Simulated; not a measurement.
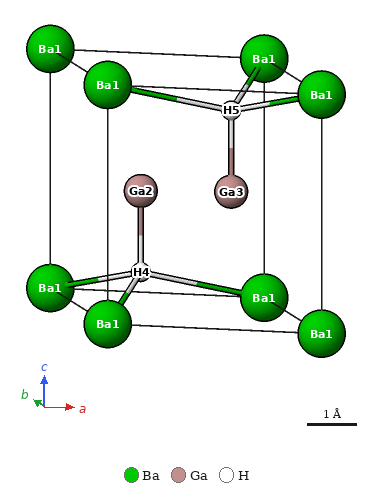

Figure 1. The input geometry (ball-and-stick view of the cell of the calculation, seen slightly off an axis; atoms are numbered from 1 in the order of the input).

# BaGa$_{2}$H$_{2}$: single-point calculation

The run: single-point calculation of BaGa$_{2}$H$_{2}$ (P-3m1, 5 atoms in the cell). Method and program: DFT, r2SCAN, plane waves, PAW, no spin polarisation.

The structure derives from an entry of the Crystallography Open Database. Figures and captions count atoms from 1; the log counts them from 0 in places.

The program's output:
```
Warning: basis.ecutwfc = 200 eV is below the records' recommended 500 eV, and the density's cutoff is lower with it unless basis.ecutrho_ratio is high enough to keep the records' density cutoff: compare with a run at a higher cutoff
Engine: dft, aarch64-unknown-linux-gnu
Pseudopotentials: kind: paw
Pseudopotential: Ba, paw, valence charge 10, recommended cutoff 500 eV (meta_gga), Ba.paw
Pseudopotential: Ga, paw, valence charge 13, recommended cutoff 500 eV (meta_gga), Ga.paw
Pseudopotential: H, paw, valence charge 1, recommended cutoff 500 eV (meta_gga), H.paw
Functional definition: r2SCAN
  parameter k0 = 0.174
  parameter k1 = 0.065
  parameter a1 = 4.9479
  exchange = r2scan_x(k0 = k0, k1 = k1, a1 = a1)
  correlation = r2scan_c
Crystal: 5 atoms, lattice volume = 91.370 Å³
Basis set: ecut = 200 eV, 563 PW (Γ), exchange–correlation on 96×96×96 points (64 copies of the dense FFT grid, shifted against one another)
Bands: 24, of which v1, the nominal top of the filled ones, is band 19 counted from 1 (18 counted from 0)
Symmetry: 12 space group operations
Space group: P-3m1 (ITA 164), of the structure as read, at distance tolerance 4.5e-5 Å
k-points: 81 of 648
Non-local potential: Ba, projectors of the file, l = 0: 3, l = 1: 2, l = 2: 2, l = 3: 2
Non-local potential: Ga, projectors of the file, l = 0: 2, l = 1: 2, l = 2: 3, l = 3: 1
Non-local potential: H, projectors of the file, l = 0: 2, l = 1: 1
PAW form: soft (Blöchl's): semilocal exchange-correlation on the pseudo side does not see the compensation charge
PAW frozen core: Ba, regenerated for the run's functional (the file was generated under x = pbe(κ = 0.804, μ = 0.2195149727645171), c = pbe(β = 0.06672455060314922))
PAW frozen core: Ga, regenerated for the run's functional (the file was generated under x = pbe(κ = 0.804, μ = 0.2195149727645171), c = pbe(β = 0.06672455060314922))
PAW one-centre angular grid: Ba, 302 points (default); XC on 160 Gauss nodes
PAW one-centre angular grid: Ga, 590 points (default); XC on 160 Gauss nodes
PAW one-centre angular grid: H, 302 points (default); XC on 160 Gauss nodes
Initial density: superposition of atomic densities (neutral atoms: chi_scale 0, normalization atom), corrected by the library's trained network
Initial wavefunctions: pseudopotential atomic-orbital guess
Functional: x = r2scan, c = r2scan; τ floored in thin density (d = 2e-4 eV/Å³)
SCF iter   1: F=—  HF=-13565.402100 eV  |F-HF|=—  |Δ(HF+E_count)|=         —  Δρ=4.34e-2  dr2=7.03e-1  dr2_τ=7.40e-2  ethr=1.77e-3  ⟨swp⟩=5.4  Hψ=9493  notcnv=0
preconditioner: auto → Kerker (q_TF=auto, 2.357 Å⁻¹)  [metal: Δε(μ)=0.074 eV  Ē_g=15.015 eV  σ=0.100 eV  W_gap=0.39  n_scr=20 (ndim 8)  ℏωp=23.3 eV  f_vac=0.011  D(μ)=0.19/eV (n_scr^D=0)]
SCF iter   2: F=—  HF=-13561.757372 eV  |F-HF|=—  |Δ(HF+E_count)|=    3.64e0  Δρ=1.36e-2  dr2=1.93e-1  dr2_τ=4.13e-3  ethr=1.77e-3  ⟨swp⟩=2.8  Hψ=5064  notcnv=0  defer=71
preconditioner: auto → Resta (q_TF=auto, 2.357 Å⁻¹)  ε∞=2.8  [insulator: Δε(μ)=0.231 eV  Ē_g=17.149 eV  σ=0.100 eV  W_gap=0.63  n_scr=20 (ndim 8)  ℏωp=23.3 eV  f_vac=0.011  D(μ)=0.17/eV (n_scr^D=0)  ε∞_Penn≈2.8]
SCF iter   3: F=—  HF=-13561.642402 eV  |F-HF|=—  |Δ(HF+E_count)|=   1.15e-1  Δρ=9.26e-3  dr2=5.68e-2  dr2_τ=5.23e-4  ethr=5.09e-4  ⟨swp⟩=2.1  Hψ=3703  notcnv=0  defer=71
SCF iter   4: F=—  HF=-13561.626335 eV  |F-HF|=—  |Δ(HF+E_count)|=   1.61e-2  Δρ=1.35e-3  dr2=1.25e-3  dr2_τ=5.16e-6  ethr=1.50e-4  ⟨swp⟩=2.0  Hψ=2480  notcnv=0  defer=71
SCF iter   5: F=—  HF=-13561.626067 eV  |F-HF|=—  |Δ(HF+E_count)|=   2.67e-4  Δρ=4.38e-4  dr2=6.88e-5  dr2_τ=9.67e-7  ethr=3.29e-6  ⟨swp⟩=2.0  Hψ=3354  notcnv=0  defer=71
SCF iter   6: F=—  HF=-13561.626050 eV  |F-HF|=—  |Δ(HF+E_count)|=   1.75e-5  Δρ=1.14e-4  dr2=4.28e-6  dr2_τ=4.80e-8  ethr=1.81e-7  ⟨swp⟩=3.0  Hψ=3426  notcnv=0  defer=70
SCF iter   7: F=-13561.626051 eV  HF=-13561.626051 eV  |F-HF|=3.39e-8  |Δ(HF+E_count)|=   1.15e-6  Δρ=7.26e-6  dr2=5.74e-8  dr2_τ=7.82e-10  ethr=2.63e-10  ⟨swp⟩=6.6  Hψ=9320  notcnv=0
SCF 1 converged in 7 iterations: F = -13561.626051 eV  dr2 = 5.74e-8
  greatest PAW one-centre occupation: 0.997 electrons in one spin orbital (limit 2), on the Ga atom at site 2 (counted from 0), in its partial waves of l = 2
```

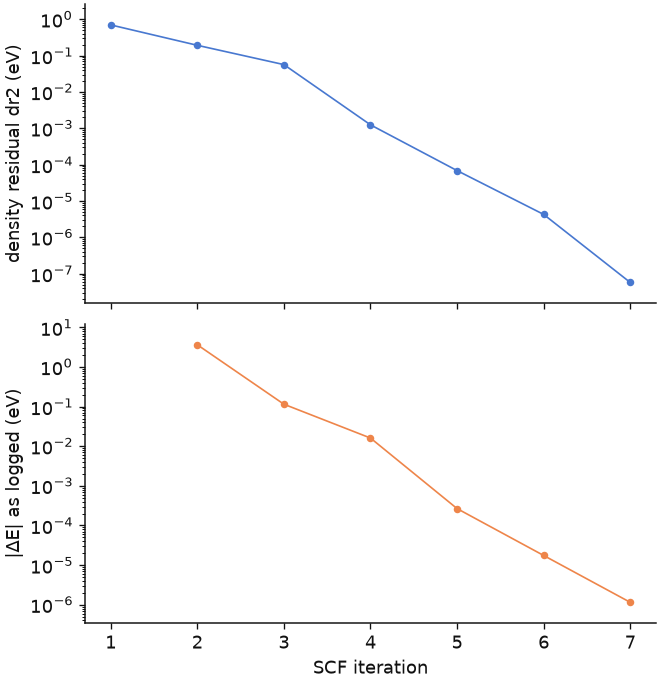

Figure 2. Convergence of the self-consistent field: density residual dr2 and size of the energy change against the SCF iteration. The residual falls at every step.

```
SCF converged after 7 iterations
Free energy (F): -13561.626051 eV
Harris-Foulkes:  -13561.626051 eV  (|F-HF|=3.39e-8)
Internal energy: -13561.625202 eV  (E = F + TS)
E sigma→0 (E₀):  -13561.625627 eV
Entropy (-TS):   -0.000849 eV (-0.170 meV/atom)
Fermi energy:    8.100317 eV
--- Per-component energies (eV) ---
  E_band       = -264.676296
  E_kinetic    = 442.395627
  E_local      = -4716.656384  (includes V_loc(G=0)·N_el)
  E_nonlocal   = 997.125358
  E_hartree    = 2184.282969
  E_xc         = -301.138774
  E_vxc        = -292.639719  (∫ρ·V_xc dr)
  E_paw        = -9342.079350  (= ΣΔE_a)
  E_vpaw       = -1077.890080  (= ΣTr[D̂ρ^β])
  E_aug_tail   = -0.080026  (compensation charges beyond the density's cutoff)
  E_vtau       = 14.503065  (kinetic-family band-sum trace: ∫τ·v_τ [+ j·A + Jᵃ·Aᵃ] dr)
  E_ewald      = -2824.238900
  E_core_change = -1.235724  (= ΣΔE_core)
  E_smearing   = -0.000849  (= −TS)
  E_closure    = -0.000000  (closes the sum)
  Σ components = -13561.626051   (vs F -13561.626051, Δ=0.00e0)
--- Forces (eV/Å), atoms counted from 1 ---
  atom   1  Ba     0.00000000     0.00000000     0.00000000
  atom   2  Ga    -0.00000000    -0.00000000    -0.06333788
  atom   3  Ga    -0.00000000     0.00000000     0.06333788
  atom   4  H      0.00000000     0.00000000    -0.03622433
  atom   5  H      0.00000000    -0.00000000     0.03622433
  max |Σ_I F_I| component: 3.69e-17 eV/Å
--- Stress (GPa, compression-positive) ---
       -1.023002       0.000000       0.000000
        0.000000      -1.023002       0.000000
        0.000000       0.000000      -1.397637
  P = ⅓ Tr σ = -1.1479 GPa (-11.479 kbar)
--- Band table (eV; the first three rows and the last of 81) ---
  k-point 0: bands = ["-20.9351", "-11.2904", "-11.2239", "-11.2239", "-11.1049", "-11.1049", "-11.0337", "-10.9852", "-10.9852", "-10.6582", "-10.6582", "-5.9386", "-5.7339", "-5.7339", "-1.5215", "2.9990", "4.5916", "7.6274", "7.6274", "8.2871", "11.6971", "11.8322", "11.8322", "12.1448"]
  k-point 1: bands = ["-20.9321", "-11.2864", "-11.2210", "-11.2210", "-11.1027", "-11.1027", "-11.0303", "-10.9820", "-10.9820", "-10.6553", "-10.6553", "-5.9719", "-5.7321", "-5.7321", "-1.4113", "2.7416", "4.7565", "7.7048", "7.7048", "8.3317", "10.8903", "11.0584", "11.0584", "11.9268"]
  k-point 2: bands = ["-20.9471", "-11.4306", "-11.4306", "-11.3262", "-11.2656", "-11.2656", "-11.0706", "-11.0706", "-10.9413", "-10.7975", "-10.7975", "-6.0505", "-5.7323", "-5.7323", "-1.1172", "2.1888", "5.0672", "7.9103", "7.9103", "8.3085", "10.3467", "10.3467", "10.3527", "11.1961"]
  k-point 80: bands = ["-20.9147", "-11.2017", "-11.1927", "-11.1710", "-11.1710", "-11.1289", "-11.1289", "-11.0973", "-11.0973", "-11.0464", "-11.0035", "-6.0336", "-6.0336", "-5.9458", "0.8114", "0.8114", "4.4076", "4.4076", "6.1809", "11.6818", "11.8822", "11.8822", "12.6530", "13.4332"]
```

This output came from the following input.

Input:
```yaml
crystal:
  lattice:
    - [4.583378537, 0.0, 0.0]
    - [-2.2916892685, 3.9693222482, 0.0]
    - [0.0, 0.0, 5.0223072795]
  atoms:
    - { symbol: Ba, position: [0.0, 0.0, 0.0] }
    - { symbol: Ga, position: [0.3333333333, 0.6666666667, 0.4697897116] }
    - { symbol: Ga, position: [0.6666666667, 0.3333333333, 0.5302102884] }
    - { symbol: H, position: [0.3333333333, 0.6666666667, 0.1300559564] }
    - { symbol: H, position: [0.6666666667, 0.3333333333, 0.8699440436] }
basis:
  ecutwfc: "200 eV"
kpoints:
  mp_grid: { grid: [9, 9, 8] }
hamiltonian:
  xc: r2scan
scf:
  occupations: { method: gaussian, width: 0.1 }
output:
  forces: true
  eigenvalues: true
  stress: true
```

Launched with:
```bash
dft run input.yaml --threads 1 --pin off --max-ram 2560MiB --backend cpu --events-out ev --progress --plain --runs-dir out
```

Results in brief:

- outcome: converged
- space group (tolerance 0.01 Å): P-3m1 (164)
- electrons treated: 38
- free energy: −13561.6261 eV
- Fermi energy: 8.100 eV
- gap on the k-point mesh: none (metallic)
- pressure: −1.15 GPa
- largest force (length of the vector): 0.063 eV/Å
- hardware: 1 thread of Arm Neoverse V1, 24 GiB of memory available, shared host
- wall time: 7.2 s
- peak memory: 0.4 GiB

Notes:

Settings chosen away from the usual ones: hamiltonian.xc set to r2scan (from pbe); basis.ecutwfc set to 200 eV (from 420). These settings are looser than, or depart from, a standard set-up, so the numbers are not reference values for this system. Warnings of the run: the cutoff is below the recommended one.
